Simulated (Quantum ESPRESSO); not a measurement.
# Electronic density of states of square CdCl₂ monolayer

Square CdCl₂ monolayer, with a = 3.893 Å in the plane. Computed with PBEsol in Quantum ESPRESSO (a plane-wave cutoff of 544 eV and 8 × 8 × 1 k-points). The curves are smoothed (Gaussian, σ = 0.15 eV). Zero is the top of the valence band.

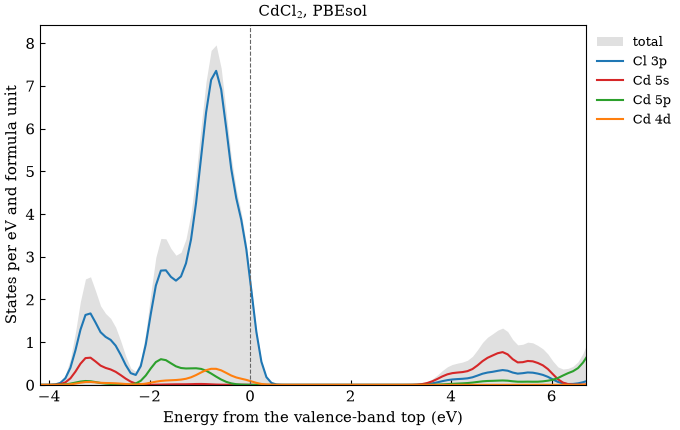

**Where in the plot is the highest peak of filled states, and what makes it?** Near −0.7 eV; nearly all Cl 3p (92 %).

**What are the lowest empty states made of?** A mix of Cd 5s (57 %) and Cl 3p (26 %), counted over 1.5 eV from the edge.

**Which shell makes up most of the top of the valence band?** Almost purely Cl 3p (93 %), counted over the uppermost 1 eV.

PBEsol as a rule gives too small a gap.

Wall times in the study that this comes from, which may hold more runs than are used here (PBEsol, CdCl2, 3 atoms, k-mesh 8×8×1, cutoff 544.2 eV), all on 4 MPI ranks of Intel Xeon Platinum 8488C (Sapphire Rapids), shared host:

| program | run | wall time |
| --- | --- | --- |
| Quantum ESPRESSO's pw.x | SCF | 33 s |
| Quantum ESPRESSO's projwfc.x | projections | 1.9 s |

Each time is that of one step. Some steps read the files of earlier runs, which need not all be listed here.

[This study's Quantum ESPRESSO runs used version 7.5.]
